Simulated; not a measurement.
# AgBr (Bromargyrite): converging the G0W0 gap, part 2 of 2

How do accuracy and time trade against each other in G0W0 on AgBr (Bromargyrite)?

G0W0 on PBE, plane waves, PAW; PAW set soft_1. Known limits of the many-body steps: not at the basis limit; d shell near the gap, gap tends to lie low; no spin-orbit coupling; coarse k mesh.

So far. Step 4 (309 empty bands, screening to 200 eV): Against the run with 4×4×4 mesh, 143 empty bands, screening to 120 eV, PAW set soft_1 files, the gap moves by +0.06 eV.

In doubt: one-shot GW on d or f shells is unsure (steps 2, 3, 4, 5, 6), so the values of those runs are not to be relied on.

### Step 5. Changing the frequency model: 4×4×4 mesh, 143 empty bands, screening to 120 eV, plasmon pole, PAW set soft_1 files

A plasmon pole stands in for the full frequency dependence of the screening; this run shows what that costs in accuracy. Bands and cutoff differ from the step before, so it is read against an earlier run that matches them.

Input file input.yaml:

```yaml
crystal:
  lattice:
    - [0.0, 2.88725, 2.88725]
    - [2.88725, 0.0, 2.88725]
    - [2.88725, 2.88725, 0.0]
  atoms:
    - { symbol: Ag, position: [0.0, 0.0, 0.0] }
    - { symbol: Br, position: [0.5, 0.5, 0.5] }
kpoints:
  mp_grid: { grid: [4, 4, 4] }
hamiltonian:
  xc: pbe
  pseudopotentials: { kind: paw, paw: { folder: soft_1 } }
scf:
  occupations: { method: fixed }
gw:
  n_empty_bands: 143
  ecut_chi: 120
  qp_bands: [v2, c2]
  qp_kpoints: band_edges
  screening: { model: godby_needs }
```

On the command line:

```sh
$ dft run input.yaml --threads 3 --pin off --max-ram 92160MiB --backend cuda --events-out ev --progress --plain --runs-dir out --devices 1 --max-vram 13GiB
```

Numbers of over 12 decimals in the logs are rounded to 6 here.

The log of the run:

```text
GPUs: using 1 of 1 available (devices: 1).
[...]
GPU FFT provider: cuFFT
GPU libraries: cuBLAS 13.8.2, cuFFT 12.4.0, cuSOLVER 12.3.4
Crystal: 2 atoms, lattice volume = 48.137 Å³
Basis set: ecut = 420 eV, 941 PW (Γ)
Bands: 17, of which v1, the nominal top of the filled ones, is band 13 counted from 1 (12 counted from 0)
Symmetry: 48 space group operations
[...]
k-points: 8 of 64
[...]
1    15     15.0484    -6.9107    -4.6784   -11.9056  0.8132    15.3656    15.3650  root
[...]
6    12      5.5549   -35.3165     5.7520   -28.5441  0.7708     4.5246     4.5346  root
     6    13      5.6457   -35.4782     5.7885   -28.7043  0.7681     4.6512     4.6603  root
     6    14      9.5228    -7.7801    -4.1582   -12.2809  0.8207     9.8660     9.8654  root
     6    15     14.9788    -8.6624    -3.9070   -12.7398  0.8229    15.1493    15.1492  root
[key lines of the parts left out:]
SCF converged after 8 iterations
Free energy (F): -10374.410102 eV
Fermi energy:    7.895365 eV
```

The job ended after 10 s (1 × NVIDIA H100 80GB HBM3 (shared by 6 runs) with 3 threads of AMD EPYC 7R13 (Zen 3), shared host; peak memory 1.1 GiB).

Numbers from this step:

```yaml
bands_summed: 156
plasmon_pole_fit_frequency: 27.29 eV
rpa_eps_infinity_on_this_mesh_eigenvalues: 6.673, 6.673, 6.673
plane_waves_in_the_screening_matrix: 137
g0w0_gap_on_the_mesh: 1.671 eV
k_of_the_valence_top: 0, 0, -0.5
k_of_the_conduction_bottom: 0, 0, 0
starting_gap_on_the_mesh: 0.6701 eV
least_direct_g0w0_gap_on_the_computed_points: 3.710 eV
```

Against the run with 4×4×4 mesh, 143 empty bands, screening to 120 eV, PAW set soft_1 files, the gap moves by +0.010 eV.

### Step 6. Changing the files: 4×4×4 mesh, 143 empty bands, screening to 120 eV, hard PAW files

Other atomic data (hard PAW) test the pseudisation: the cutoff goes from 420 to 680 eV and the valence electrons from 26 to 36, which opens shells that were frozen.

This step: G0W0 on PBE, plane waves, PAW.

input.yaml, the sections that differ from step 5:

```yaml
hamiltonian:
  xc: pbe
  pseudopotentials: { kind: paw, source: dft }
gw:
  n_empty_bands: 143
  ecut_chi: 120
  qp_bands: [v2, c2]
  qp_kpoints: band_edges
  screening: { model: contour_deformation }
# crystal, kpoints, scf: as in step 5
```

The log of the run:

```text
GPUs: using 1 of 1 available (devices: 1).
[...]
GPU FFT provider: cuFFT
GPU libraries: cuBLAS 13.8.2, cuFFT 12.4.0, cuSOLVER 12.3.4
Crystal: 2 atoms, lattice volume = 48.137 Å³
Basis set: ecut = 680 eV, 1917 PW (Γ)
Bands: 22, of which v1, the nominal top of the filled ones, is band 18 counted from 1 (17 counted from 0)
Symmetry: 48 space group operations
[...]
k-points: 8 of 64
[...]
1    20     17.1658    -6.9043    -4.7440   -11.8978  0.7761    17.4166    17.4152  root
[...]
6    17      7.6665   -35.3018     5.7184   -28.5297  0.7204     6.5797     6.6129  root
     6    18      7.7575   -35.4587     5.7761   -28.6873  0.7131     6.7295     6.7623  root
     6    19     11.6434    -7.7805    -4.2184   -12.2811  0.7996    11.9266    11.9256  root
     6    20     17.0954    -8.6542    -3.8990   -12.7319  0.7944    17.2747    17.2742  root
[key lines of the parts left out:]
SCF converged after 7 iterations
Free energy (F): -13743.138268 eV
Fermi energy:    10.009201 eV
```

The job ended after 11 s (1 × NVIDIA H100 80GB HBM3 (shared by 6 runs) with 3 threads; peak memory 1.1 GiB; 13 s of CPU time).

This step gave:

- bands summed: 161
- RPA ε∞ on this mesh (eigenvalues): 6.665, 6.665, 6.665
- plane waves in the screening matrix: 137
- G0W0 gap on the mesh: 1.687 eV
- k of the valence top: 0, 0, -0.5
- k of the conduction bottom: 0, 0, 0
- starting gap on the mesh: 0.6742 eV
- least direct G0W0 gap on the computed points: 3.598 eV

Against the run with 4×4×4 mesh, 143 empty bands, screening to 120 eV, PAW set soft_1 files, the gap moves by +0.03 eV.

### Step 7. The runs together

Times are wall times on 1 × NVIDIA H100 80GB HBM3 (shared by 6 runs) with 3 threads of AMD EPYC 7R13 (Zen 3), shared host, good to a factor of about two.

```csv
mesh,files,frequency,bands summed,cutoff (eV),start (eV),G0W0 (eV),time,host memory (GiB)
4×4×4,PAW set soft_1,contour deformation,63,60,0.670,1.544,5.8 s,0.98
4×4×4,PAW set soft_1,contour deformation,156,120,0.670,1.661,6.7 s,1.1
4×4×4,PAW set soft_1,contour deformation,322,200,0.670,1.726,9.2 s,1.2
4×4×4,PAW set soft_1,plasmon pole,156,120,0.670,1.671,10 s,1.1
4×4×4,hard PAW,contour deformation,161,120,0.674,1.687,11 s,1.1
```

How the two edges are built up, in eV (the quasiparticle level is the starting level plus Σx plus Σc less Vxc):

```csv
run,edge,start,Σx,Σc,Vxc,Z,QP
63 bands,valence top,7.90,-28.30,3.85,-24.01,0.77,7.47
63 bands,conduction bottom,8.57,-8.44,-3.70,-12.58,0.80,9.01
156 bands,valence top,7.90,-28.30,3.52,-24.01,0.76,7.13
156 bands,conduction bottom,8.57,-8.44,-3.91,-12.58,0.80,8.79
322 bands,valence top,7.90,-28.30,3.36,-24.01,0.76,6.97
322 bands,conduction bottom,8.57,-8.44,-4.01,-12.58,0.80,8.70
```

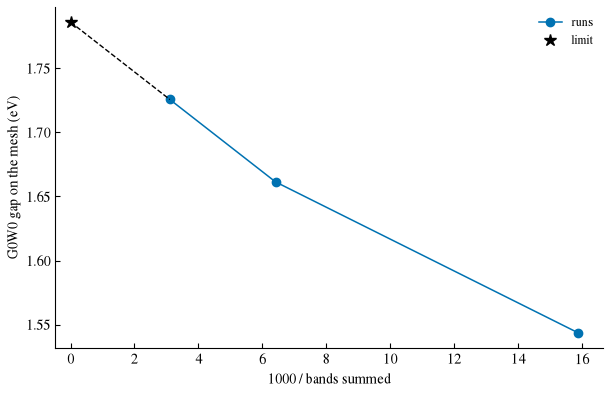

The gap against one over the number of bands; the dashed line carries the two highest rungs to the limit.

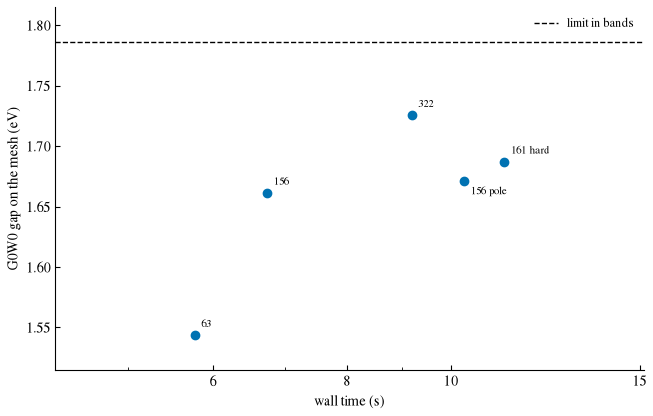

Result against wall time.

### Step 8. What came out

```yaml
63_bands_60_ev: 1.544 eV
156_bands_120_ev: 1.661 eV
322_bands_200_ev: 1.726 eV
estimated_limit_in_bands_and_cutoff: 1.79 eV
mesh_and_start: 4×4×4, PBE
```

**Reading.** A line in one over the bands through the two highest rungs gives 1.79 eV, +0.06 eV from the top rung; the pair below gives 1.74 eV, so the estimate is still climbing. The rungs stand 0.24 eV (63 bands), 0.12 eV (156 bands) and 0.06 eV (322 bands) from it. From 63 to 322 bands the gap moves by +0.18 eV. Σc changes by −0.49 eV at the valence top and −0.31 eV at the conduction bottom, so the levels themselves move more than the gap between them. The plasmon-pole model gives +0.01 eV against contour deformation, 1 % of the correction (the least direct gap moves by +0.12 eV), and saved no time in this program. Hard PAW files move the gap by +0.03 eV at equal bands and cutoff, +0.004 eV of it in the start. The cheapest rung within 0.1 eV of this estimate is that with 322 bands (9.2 s). The 4×4×4 mesh is coarse for this cell (its supercell is 16 Å along the shortest edge). The RPA ε∞ on it, from the PBE start, is 6.66; such meshes misread the long-range screening, most where the gap is narrow. A d shell, filled or nearly so, lies near the gap. One-shot GW converges very slowly in bands there, not always from below, and on a semilocal start the gap tends to come out low; starts rich in exact exchange can overshoot instead. The many-body steps are scalar-relativistic: spin-orbit coupling is not in them.

[Paths, hosts, dates, memory and timing lines, banners, echoed tables and standing remarks are left out of the program output.]

[Logs are printed without paths, hosts, clocks, repeated set-up lines and the standing remarks that a program may print on its own settings, such as how far it seeks lower states.]

[Runs of the session that timed out or met a known fault of the program may be left out.]

[Cells called generated may have been cut or substituted from an entry of the Crystallography Open Database or the Materials Project.]

[Hosts, paths, dates, database ids (printed as entryN), source tags and the programs' standing remarks are cut or masked in the printed files.]
